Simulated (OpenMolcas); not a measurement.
Co²⁺: multiconfigurational calculation

Co²⁺, among 6 point charges of −2 e at 1.79 Å, octahedron (Oh), whose field is part of the energies. Computed at this level: state-averaged SS-CASPT2, IPEA shift 0.25, imaginary shift 0.1 hartree, closed shells 3s 3p correlated, active space 7 electrons in the shell 3d, basis ANO-RCC-VDZP, DKH2 scalar Hamiltonian, spin-orbit coupling by RASSI with atomic mean-field integrals (OpenMolcas).

Input:
```
&GATEWAY
Coord
1

Co 0.0 0.0 0.0
Basis=ANO-RCC-VDZP
Group=XYZ
NoMove
AngMom=0.0 0.0 0.0
AMFI
XField
3 Angstrom 0
1.790000 0.000000 0.000000 -2.000000
0.000000 1.790000 0.000000 -2.000000
0.000000 0.000000 1.790000 -2.000000
&SEWARD
&RASSCF
FileOrb=start.orb
Symmetry=1
Spin=4
nActEl=7 0 0
Inactive=3 6
Ras2=5 0
CIRoot=10 10 1
SDav=10
CIMx=300
Iter=120 100
PrWF=0.3
OrbListing=Nothing
MaxOrb=0
>>> COPY $Project.JobIph JOB001
&RASSCF
FileOrb=start.orb
Symmetry=1
Spin=2
nActEl=7 0 0
Inactive=3 6
Ras2=5 0
CIRoot=40 40 1
SDav=40
CIMx=300
Iter=120 100
PrWF=0.3
OrbListing=Nothing
MaxOrb=0
>>> COPY $Project.JobIph JOB002
&RASSI
NrOfJobIphs=2 10 40
1 2 3 4 5 6 7 8 9 10
1 2 3 4 5 6 7 8 9 10 11 12 13 14 15 16 17 18 19 20 21 22 23 24 25 26 27
28 29 30 31 32 33 34 35 36 37 38 39 40
IphNames
JOB001
JOB002
EJob
SpinOrbit
DIPRint=1.0
SOCoupling=1000.0
Subsets=2
Property=9
'ANGMOM' 1 'ANGMOM' 2 'ANGMOM' 3 'MLTPL  1' 1 'MLTPL  1' 2 'MLTPL  1' 3
'AMFI' 1 'AMFI' 2 'AMFI' 3
SOProperty=3
'ANGMOM' 1 'ANGMOM' 2 'ANGMOM' 3
>>> COPY JOB001 $Project.JobIph
&CASPT2
Multistate=10 1 2 3 4 5 6 7 8 9 10
NoMult
Frozen=2 3
IPEA=0.25
Imaginary=0.1
MaxIter=60
WThr=0.0 0.3 0.05
PrWF=0.5
NoMix
>>> COPY JOB002 $Project.JobIph
&CASPT2
Multistate=40 1 2 3 4 5 6 7 8 9 10 11 12 13 14 15 16 17 18 19 20 21 22
23 24 25 26 27 28 29 30 31 32 33 34 35 36 37 38 39 40
NoMult
Frozen=2 3
IPEA=0.25
Imaginary=0.1
MaxIter=60
WThr=0.0 0.3 0.05
PrWF=0.5
NoMix
```

The file start.orb holds starting orbitals from an earlier step. A driver script formed the levels outside the program, from RASSI's spin-orbit matrix and the CASPT2 energies (for multi-state variants, the effective Hamiltonian), averaged over the components of each term or state. The log and the time are those of the CASPT2 step.

Hardware: 1 CPU thread, shared host.

Output (extracts):
```
--- CASPT2 ---
Orbital specifications:
      -----------------------

      Symmetry species                           1   2
                                                ag  au
      Frozen orbitals                            2   3
      Inactive orbitals                          1   3
      Active orbitals                            5   0
      Secondary orbitals                         7  13
      Deleted orbitals                           0   0
      Number of basis functions                 15  19
Type of calculation                        SS-CASPT2
      Fock operator                              state-specific
      IPEA shift                                 0.25
      Real shift                                 0.00
      Imaginary shift                            0.10
      The input orbitals will be transformed to quasi-canonical
Reference energy:       -1398.1520713562
      E2 (Non-variational):      -0.4059706381
      Shift correction:          -0.0001268892
      E2 (Variational):          -0.4060975273
      Total energy:           -1398.5581688835
      Residual norm:              0.0000002380
      Reference weight:           0.93261
      Contributions to the CASPT2 correlation energy
      Active & Virtual Only:         -0.1730310964
      One Inactive Excited:          -0.1713633607
      Two Inactive Excited:          -0.0615761811
Reference energy:       -1398.1520713562
      E2 (Non-variational):      -0.4058976438
      Shift correction:          -0.0001236945
      E2 (Variational):          -0.4060213383
      Total energy:           -1398.5580926945
      Residual norm:              0.0000002315
      Reference weight:           0.93264
      Contributions to the CASPT2 correlation energy
      Active & Virtual Only:         -0.1729762068
      One Inactive Excited:          -0.1713444717
      Two Inactive Excited:          -0.0615769653
::    CASPT2 Root  1     Total energy:  -1398.55816888
::    CASPT2 Root  2     Total energy:  -1398.55809269
::    CASPT2 Root  3     Total energy:  -1398.55824589
::    CASPT2 Root  4     Total energy:  -1398.51625548
::    CASPT2 Root  5     Total energy:  -1398.51612013
::    CASPT2 Root  6     Total energy:  -1398.51580438
::    CASPT2 Root  7     Total energy:  -1398.46874599
::    CASPT2 Root  8     Total energy:  -1398.45212477
::    CASPT2 Root  9     Total energy:  -1398.45210751
::    CASPT2 Root 10     Total energy:  -1398.45206059
--- CASPT2 ---
Orbital specifications:
      -----------------------

      Symmetry species                           1   2
                                                ag  au
      Frozen orbitals                            2   3
      Inactive orbitals                          1   3
      Active orbitals                            5   0
      Secondary orbitals                         7  13
      Deleted orbitals                           0   0
      Number of basis functions                 15  19
Type of calculation                        SS-CASPT2
      Fock operator                              state-specific
      IPEA shift                                 0.25
      Real shift                                 0.00
      Imaginary shift                            0.10
      The input orbitals will be transformed to quasi-canonical
Reference energy:       -1398.0819689496
      E2 (Non-variational):      -0.4125389850
      Shift correction:          -0.0002007138
      E2 (Variational):          -0.4127396988
      Total energy:           -1398.4947086484
      Residual norm:              0.0000004469
      Reference weight:           0.93332
      Contributions to the CASPT2 correlation energy
      Active & Virtual Only:         -0.1763755415
      One Inactive Excited:          -0.1728582246
      Two Inactive Excited:          -0.0633052189
Reference energy:       -1398.0819689493
      E2 (Non-variational):      -0.4125226066
      Shift correction:          -0.0002125525
      E2 (Variational):          -0.4127351591
      Total energy:           -1398.4947041084
      Residual norm:              0.0000005411
      Reference weight:           0.93336
      Contributions to the CASPT2 correlation energy
      Active & Virtual Only:         -0.1763820424
      One Inactive Excited:          -0.1728356744
      Two Inactive Excited:          -0.0633048898
::    CASPT2 Root  1     Total energy:  -1398.49470865
::    CASPT2 Root  2     Total energy:  -1398.49470411
::    CASPT2 Root  3     Total energy:  -1398.47198639
::    CASPT2 Root  4     Total energy:  -1398.47199222
::    CASPT2 Root  5     Total energy:  -1398.47199235
::    CASPT2 Root  6     Total energy:  -1398.46714763
::    CASPT2 Root  7     Total energy:  -1398.46715420
::    CASPT2 Root  8     Total energy:  -1398.46715423
::    CASPT2 Root  9     Total energy:  -1398.44808920
::    CASPT2 Root 10     Total energy:  -1398.45335469
::    CASPT2 Root 11     Total energy:  -1398.45418366
::    CASPT2 Root 12     Total energy:  -1398.45418366
::    CASPT2 Root 13     Total energy:  -1398.42830823
::    CASPT2 Root 14     Total energy:  -1398.42834088
::    CASPT2 Root 15     Total energy:  -1398.42834075
::    CASPT2 Root 16     Total energy:  -1398.42239520
::    CASPT2 Root 17     Total energy:  -1398.42235182
::    CASPT2 Root 18     Total energy:  -1398.42237010
::    CASPT2 Root 19     Total energy:  -1398.41779609
::    CASPT2 Root 20     Total energy:  -1398.41829937
::    CASPT2 Root 21     Total energy:  -1398.40247815
::    CASPT2 Root 22     Total energy:  -1398.40247821
::    CASPT2 Root 23     Total energy:  -1398.40247931
::    CASPT2 Root 24     Total energy:  -1398.39176834
::    CASPT2 Root 25     Total energy:  -1398.39169022
::    CASPT2 Root 26     Total energy:  -1398.39173775
::    CASPT2 Root 27     Total energy:  -1398.39168901
::    CASPT2 Root 28     Total energy:  -1398.39168909
::    CASPT2 Root 29     Total energy:  -1398.36006394
::    CASPT2 Root 30     Total energy:  -1398.36008865
```

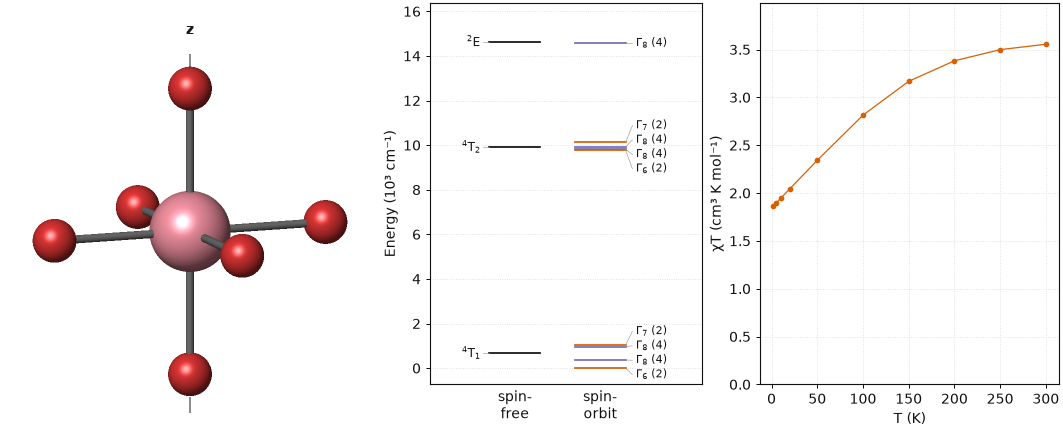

*Co²⁺ (3d⁷) among 6 point charges of −2 e at 1.79 Å, arranged as: octahedron (Oh), with its levels and susceptibility. Labels give the representation in O, Td, D4 or D3 as the site allows (double group for half-integer spin) where it could be assigned and, in brackets, the degeneracy; spin-free states, where drawn, share the zero of the spin-orbit levels. Powder susceptibility by Van Vleck's formula.*

The ground level is Γ₆, a Kramers doublet, 100 % from states of spin multiplicity 4. Its principal g values are 4.44, 4.44 and 4.44, isotropic. The next level lies at 365 cm⁻¹ (Γ₈). The lowest spin-free state is ⁴T₁, from the free-ion F term; of the same spin there follows at 9,240 cm⁻¹ (⁴T₂) above it. χT is 1.87 cm³ K mol⁻¹ at 2 K and 3.56 at 300 K, an effective moment of 5.33 μB.

Summary:

- outcome: converged
- energy of the lowest spin-free term: −1398.55817 hartree
- energy of the lowest spin-orbit level: −1398.56126 hartree
- CASPT2 correlation energy: −0.4061 hartree
- largest spread among components of a term: 181.9 cm⁻¹
- lowest reference weight: 0.927
- wall time: 2.4 s

Notes:

The components of ²T1, which symmetry makes degenerate, are split by 182 cm⁻¹ in CASPT2, and those of 2 more by over 50 cm⁻¹. This is an artefact; the levels of such states rest on averages and are uncertain by about as much. Caveats: point charges lack covalency, field too small at true ligand charges; small active space favours high spin, ground spin may be wrong.
